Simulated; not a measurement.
Single-point calculation of HfSiO4

- system: HfSiO4 (12 atoms in the cell)
- method: DFT PBE, scalar-relativistic, plane waves, PAW; levels and slopes on a dense k mesh at the converged density, no spin polarisation

The structure derives from an entry of the Crystallography Open Database. Figures and captions count atoms from 1; the log counts them from 0 in places.

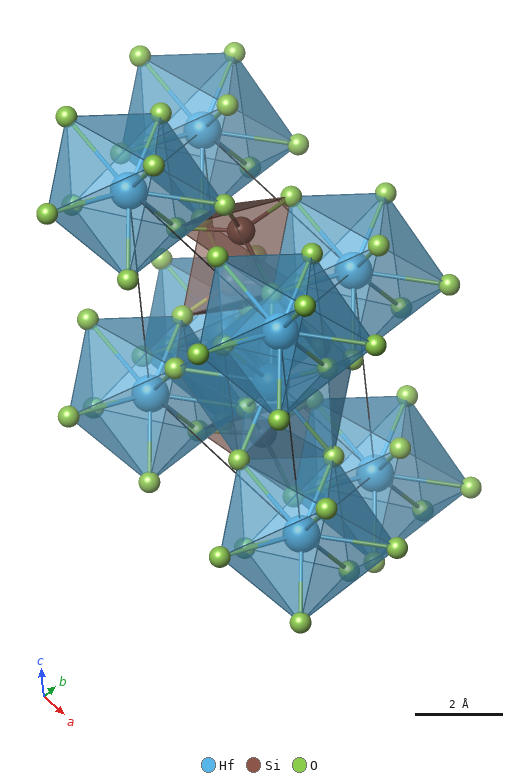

**Figure 1.** The structure as given in the input (polyhedral view of the cell of the calculation, seen slightly off an axis; polyhedra are completed across the faces of the cell).

Input file
```yaml
crystal:
  lattice:
    - [-3.28625, 3.28625, 2.9816]
    - [3.28625, -3.28625, 2.9816]
    - [3.28625, 3.28625, -2.9816]
  atoms:
    - { symbol: Hf, position: [0.75, 0.25, 0.5] }
    - { symbol: Hf, position: [0.0, 0.0, 0.0] }
    - { symbol: Si, position: [0.25, 0.75, 0.5] }
    - { symbol: Si, position: [0.5, 0.5, 0.0] }
    - { symbol: O, position: [0.1353, 0.3198, 0.8155] }
    - { symbol: O, position: [0.0698, 0.7543, 0.6845] }
    - { symbol: O, position: [0.5043, 0.3198, 0.1845] }
    - { symbol: O, position: [0.0698, 0.3853, 0.3155] }
    - { symbol: O, position: [0.6147, 0.9302, 0.6845] }
    - { symbol: O, position: [0.6802, 0.8647, 0.1845] }
    - { symbol: O, position: [0.2457, 0.9302, 0.3155] }
    - { symbol: O, position: [0.6802, 0.4957, 0.8155] }
basis:
  ecutwfc: 420
kpoints:
  mp_grid: { grid: [10, 10, 10] }
hamiltonian:
  xc: pbe
  pseudopotentials: { kind: paw }
scf:
  occupations: { method: gaussian, width: 0.05 }
output:
  forces: true
  eigenvalues: true
  eigenstates:
    nscf_kmesh: { grid: [20, 20, 20] }
    top_band: c6
    de_dk: true
    localisation: true
  stress: true
checkpoint:
  write: ck
  compress: false
  write_wavefunctions: false
  write_every: 100000
```

Command:
```bash
dft run input.yaml --threads 4 --pin off --max-ram 9216MiB --backend cpu --events-out ev --progress --plain --runs-dir out
```

Log
```
Engine: dft, aarch64-unknown-linux-gnu
Pseudopotentials: kind: paw
Pseudopotential: Hf, paw, valence charge 26, recommended cutoff 420 eV (normal), Hf.paw
Pseudopotential: Si, paw, valence charge 4, recommended cutoff 420 eV (normal), Si.paw
Pseudopotential: O, paw, valence charge 6, recommended cutoff 420 eV (normal), O.paw
Functional definition: PBE
  parameter kappa = 0.804
  parameter beta = 0.06672455060314922
  exchange = pbe_x(kappa = kappa, mu = beta*pi^2/3)
  correlation = pbe_c(beta = beta)
Crystal: 12 atoms, lattice volume = 128.798 Å³
Basis set: ecut = 420 eV, 2513 PW (Γ), exchange–correlation on 80×80×80 points (8 copies of the dense FFT grid, shifted against one another)
Bands: 66, of which v1, the nominal top of the filled ones, is band 54 counted from 1 (53 counted from 0)
Symmetry: 16 space group operations
Space group: I41/amd (ITA 141), of the structure as read, at distance tolerance 5.1e-5 Å
k-points: 102 of 1000
Non-local potential: Hf, projectors of the file, l = 0: 3, l = 1: 2, l = 2: 2, l = 3: 3
Non-local potential: Si, projectors of the file, l = 0: 2, l = 1: 2, l = 2: 2
Non-local potential: O, projectors of the file, l = 0: 2, l = 1: 2, l = 2: 1
PAW form: soft (Blöchl's): semilocal exchange-correlation on the pseudo side does not see the compensation charge
PAW one-centre angular grid: Hf, 590 points (default); XC on 64 Gauss nodes
PAW one-centre angular grid: Si, 110 points (default); XC on 64 Gauss nodes
PAW one-centre angular grid: O, 110 points (default); XC on 64 Gauss nodes
Initial density: superposition of atomic densities (neutral atoms: chi_scale 0, normalization atom), corrected by the library's trained network
Initial wavefunctions: pseudopotential atomic-orbital guess
Functional: x = pbe(κ = 0.804, μ = 0.2195149727645171), c = pbe(β = 0.06672455060314922)
SCF iter   1: F=—  HF=-37271.652943 eV  |F-HF|=—  |Δ(HF+E_count)|=         —  Δρ=1.99e-3  dr2=3.60e-3  ethr=1.77e-3  ⟨swp⟩=6.2  Hψ=27059  notcnv=0  defer=1
preconditioner: auto → Resta (q_TF=auto, 2.649 Å⁻¹)  ε∞=4.6  [insulator: Δε(μ)=5.426 eV  Ē_g=17.688 eV  σ=0.050 eV  W_gap=1.00  n_scr=42 (ndim 8)  ℏωp=33.4 eV  f_vac=0.044  D(μ)=0.00/eV (n_scr^D=0)  ε∞_Penn≈4.6]
SCF iter   2: F=—  HF=-37271.654496 eV  |F-HF|=—  |Δ(HF+E_count)|=   1.55e-3  Δρ=1.12e-3  dr2=8.40e-4  ethr=3.33e-6  ⟨swp⟩=2.0  Hψ=13061  notcnv=0  defer=114
SCF iter   3: F=—  HF=-37271.655237 eV  |F-HF|=—  |Δ(HF+E_count)|=   7.42e-4  Δρ=3.02e-4  dr2=1.39e-4  ethr=7.78e-7  ⟨swp⟩=2.0  Hψ=11149  notcnv=0  defer=114
SCF iter   4: F=—  HF=-37271.655261 eV  |F-HF|=—  |Δ(HF+E_count)|=   2.37e-5  Δρ=1.25e-4  dr2=2.48e-5  ethr=1.29e-7  ⟨swp⟩=2.0  Hψ=11812  notcnv=0  defer=114
SCF iter   5: F=—  HF=-37271.655274 eV  |F-HF|=—  |Δ(HF+E_count)|=   1.31e-5  Δρ=5.97e-5  dr2=7.13e-6  ethr=2.30e-8  ⟨swp⟩=2.8  Hψ=11515  notcnv=0  defer=114
SCF iter   6: F=—  HF=-37271.655272 eV  |F-HF|=—  |Δ(HF+E_count)|=   2.13e-6  Δρ=3.11e-5  dr2=1.10e-6  ethr=6.60e-9  ⟨swp⟩=2.0  Hψ=11817  notcnv=0  defer=114
SCF iter   7: F=—  HF=-37271.655272 eV  |F-HF|=—  |Δ(HF+E_count)|=   2.03e-7  Δρ=1.19e-5  dr2=1.49e-7  ethr=1.02e-9  ⟨swp⟩=2.0  Hψ=11015  notcnv=0  defer=114
SCF iter   8: F=—  HF=-37271.655272 eV  |F-HF|=—  |Δ(HF+E_count)|=   3.83e-8  Δρ=1.75e-6  dr2=3.66e-9  ethr=1.38e-10  ⟨swp⟩=2.0  Hψ=11832  notcnv=0  defer=114
SCF iter   9: F=—  HF=-37271.655272 eV  |F-HF|=—  |Δ(HF+E_count)|=   4.61e-9  Δρ=3.52e-7  dr2=1.35e-10  ethr=3.39e-12  ⟨swp⟩=2.0  Hψ=11016  notcnv=0  defer=114
SCF iter  10: F=—  HF=-37271.655272 eV  |F-HF|=—  |Δ(HF+E_count)|=  1.46e-10  Δρ=1.11e-7  dr2=1.49e-11  ethr=1.00e-12  ⟨swp⟩=1.0  Hψ=6324  notcnv=0  defer=114
SCF iter  11: F=-37271.655272 eV  HF=-37271.655272 eV  |F-HF|=0.00e0  |Δ(HF+E_count)|=    0.00e0  Δρ=2.03e-8  dr2=4.98e-13  ethr=1.00e-12  ⟨swp⟩=10.3  Hψ=32907  notcnv=0
SCF 1 converged in 11 iterations: F = -37271.655272 eV  dr2 = 4.98e-13
  greatest PAW one-centre occupation: 0.999 electrons in one spin orbital (limit 2), on the Hf atom at site 1 (counted from 0), in its partial waves of l = 0
```

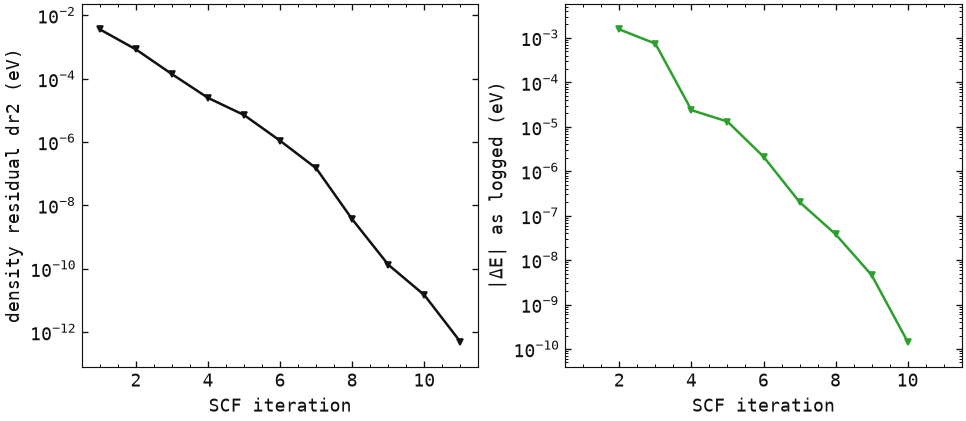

**Figure 2.** Convergence of the self-consistent field: density residual dr2 and size of the energy change against the SCF iteration. The residual falls at every step.

```
NSCF: frozen V_eff on 641 k-points
SCF converged after 11 iterations
Free energy (F): -37271.655272 eV
Harris-Foulkes:  -37271.655272 eV  (|F-HF|=0.00e0)
Internal energy: -37271.655272 eV  (E = F + TS)
E sigma→0 (E₀):  -37271.655272 eV
Fermi energy:    12.808101 eV
--- Per-component energies (eV) ---
  E_band       = -205.021659
  E_kinetic    = 2351.628270
  E_local      = -15936.179072  (includes V_loc(G=0)·N_el)
  E_nonlocal   = -2052.160445
  E_hartree    = 7130.604587
  E_xc         = -1305.816659
  E_vxc        = -1386.179064  (∫ρ·V_xc dr)
  E_paw        = -16148.340336  (= ΣΔE_a)
  E_vpaw       = 2556.639419  (= ΣTr[D̂ρ^β])
  E_aug_tail   = 0.020032  (compensation charges beyond the density's cutoff)
  E_ewald      = -11311.411650
  E_smearing   = -0.000000  (= −TS)
  E_closure    = -0.000000  (closes the sum)
  Σ components = -37271.655272   (vs F -37271.655272, Δ=0.00e0)
--- Forces (eV/Å), atoms counted from 1 ---
  atom   1  Hf     0.00000000     0.00000000    -0.00000000
  atom   2  Hf    -0.00000000     0.00000000     0.00000000
  atom   3  Si    -0.00000000    -0.00000000     0.00000000
  atom   4  Si     0.00000000    -0.00000000    -0.00000000
  atom   5  O     -0.00000000    -0.27295533    -0.19504892
  atom   6  O      0.27295533     0.00000000    -0.19504892
  atom   7  O     -0.00000000     0.27295533    -0.19504892
  atom   8  O     -0.27295533    -0.00000000    -0.19504892
  atom   9  O      0.00000000     0.27295533     0.19504892
  atom  10  O      0.27295533     0.00000000     0.19504892
  atom  11  O      0.00000000    -0.27295533     0.19504892
  atom  12  O     -0.27295533    -0.00000000     0.19504892
  max |Σ_I F_I| component: 5.55e-17 eV/Å
--- Stress (GPa, compression-positive) ---
        7.234056       0.000000       0.000000
        0.000000       7.234056      -0.000000
        0.000000      -0.000000       8.024037
  P = ⅓ Tr σ = 7.4974 GPa (74.974 kbar)
--- Band table (eV; the first three rows and the last of 102) ---
  k-point 0: bands = ["-50.2564", "-50.2477", "-19.0875", "-19.0875", "-19.0080", "-18.9952", "-18.9041", "-18.9041", "-9.1238", "-8.0842", "-7.2581", "-7.1390", "-6.6724", "-6.6724", "-6.6036", "-6.6036", "-0.1462", "-0.1421", "-0.1369", "-0.1369", "-0.1223", "-0.1223", "-0.1175", "-0.1160", "-0.1157", "-0.1148", "-0.1062", "-0.1062", "-0.1046", "-0.1046", "2.3930", "4.0098", "4.2807", "4.7505", "4.7505", "5.5378", "5.7748", "5.9792", "6.8028", "6.9902", "6.9902", "7.1748", "7.6386", "7.6386", "8.5089", "8.5089", "9.2777", "9.2777", "9.2946", "9.4012", "9.5204", "9.5204", "9.5375", "10.0833", "15.9281", "16.1983", "16.3382", "16.3813", "16.3813", "17.2513", "17.4535", "17.4946", "17.4946", "18.3147", "19.4351", "19.9668"]
  k-point 1: bands = ["-50.2561", "-50.2479", "-19.0901", "-19.0834", "-19.0021", "-19.0005", "-18.9090", "-18.9019", "-9.0878", "-8.0887", "-7.2436", "-7.1308", "-6.6936", "-6.6851", "-6.6395", "-6.6189", "-0.1472", "-0.1415", "-0.1384", "-0.1356", "-0.1245", "-0.1217", "-0.1181", "-0.1170", "-0.1160", "-0.1157", "-0.1104", "-0.1065", "-0.1040", "-0.1023", "2.4786", "4.0764", "4.3441", "4.7319", "4.7488", "5.6239", "5.8374", "6.0492", "6.5385", "6.7968", "7.2242", "7.2429", "7.5652", "7.5822", "8.5087", "8.5372", "9.2344", "9.2585", "9.2731", "9.4031", "9.4060", "9.4102", "9.5631", "10.0401", "15.8867", "16.1014", "16.3141", "16.3695", "16.5381", "17.3571", "17.4027", "17.4128", "17.6182", "18.4973", "19.5291", "19.9600"]
  k-point 2: bands = ["-50.2555", "-50.2485", "-19.0944", "-19.0714", "-19.0193", "-18.9823", "-18.9231", "-18.8987", "-8.9840", "-8.1084", "-7.2019", "-7.1069", "-6.7511", "-6.7327", "-6.7208", "-6.6628", "-0.1488", "-0.1424", "-0.1399", "-0.1332", "-0.1290", "-0.1227", "-0.1209", "-0.1199", "-0.1179", "-0.1167", "-0.1160", "-0.1059", "-0.1026", "-0.1001", "2.7225", "4.2586", "4.5283", "4.6865", "4.7712", "5.8305", "6.0005", "6.1995", "6.2352", "6.4408", "7.1890", "7.3767", "7.4667", "7.5396", "8.4641", "8.6199", "9.0089", "9.1374", "9.1771", "9.2593", "9.2775", "9.3933", "9.5411", "9.9208", "15.7903", "15.8947", "16.2913", "16.3584", "16.9486", "17.2593", "17.3276", "17.6229", "17.8125", "18.8775", "19.7437", "19.9902"]
  k-point 101: bands = ["-50.2520", "-50.2520", "-19.1015", "-19.1015", "-19.0029", "-19.0029", "-18.8921", "-18.8921", "-8.5465", "-8.5465", "-7.2966", "-7.2966", "-6.7167", "-6.7167", "-6.5752", "-6.5752", "-0.1415", "-0.1415", "-0.1394", "-0.1394", "-0.1260", "-0.1260", "-0.1248", "-0.1248", "-0.1169", "-0.1169", "-0.1129", "-0.1129", "-0.0979", "-0.0979", "3.1829", "3.1829", "4.8656", "4.8656", "5.2827", "5.2827", "6.3749", "6.3749", "7.0521", "7.0521", "7.0972", "7.0972", "8.1344", "8.1344", "8.2834", "8.2834", "8.6111", "8.6111", "8.7299", "8.7299", "8.9999", "8.9999", "9.2219", "9.2219", "16.3890", "16.3890", "16.7753", "16.7753", "16.9060", "16.9060", "17.5279", "17.5279", "18.5047", "18.5047", "19.7733", "19.7733"]
--- Fermi surface from the table of eigenstates not read: on its mesh, or on one of the eight of every second point, the electrons fill whole bands (an insulator's do; a metal wants a denser output.eigenstates.nscf_kmesh) ---
```

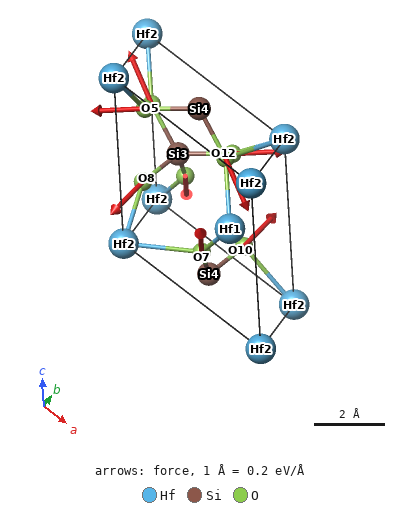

**Figure 3.** Forces on the atoms as red arrows (ball-and-stick view of the cell of the calculation, seen slightly off an axis; atoms are numbered from 1 in the order of the input). The largest act on all 8 O atoms (0.34 eV/Å). The geometry is not a stationary point of this energy.

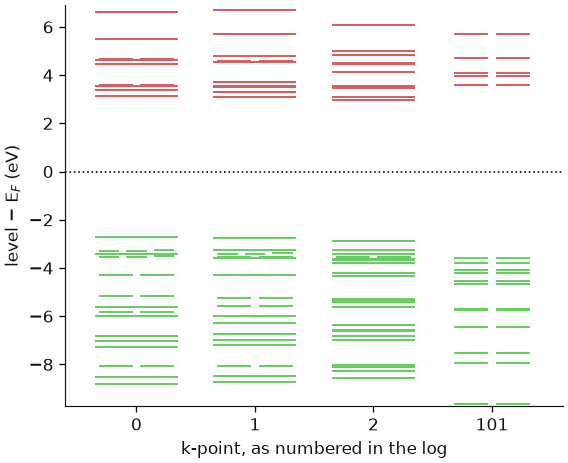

**Figure 4.** Kohn–Sham levels near the Fermi level (dotted) at the few k-points that the log prints; levels within 0.02 eV of each other stand side by side. Among these points the highest filled and lowest empty levels are 5.71 eV apart; the gap on the full mesh, 5.45 eV, has an edge at a point that isn't printed.

Results in brief

```csv
quantity,value
outcome,converged
space group (tolerance 0.01 Å),I4₁/amd (141)
electrons treated,108
free energy,−37271.6553 eV
Fermi energy,12.808 eV
gap on the k-point mesh,5.45 eV
pressure,7.50 GPa
largest force (length of the vector),0.335 eV/Å
hardware,"4 threads of Arm Neoverse N1, 98 GiB of memory available, shared host"
wall time,2.7 min (CPU time 11 min)
peak memory,2.2 GiB
```

Remarks

Spin–orbit coupling is left out, which matters for Hf. The cell is under a pressure of 7.5 GPa at this level, so it is not at its equilibrium volume.
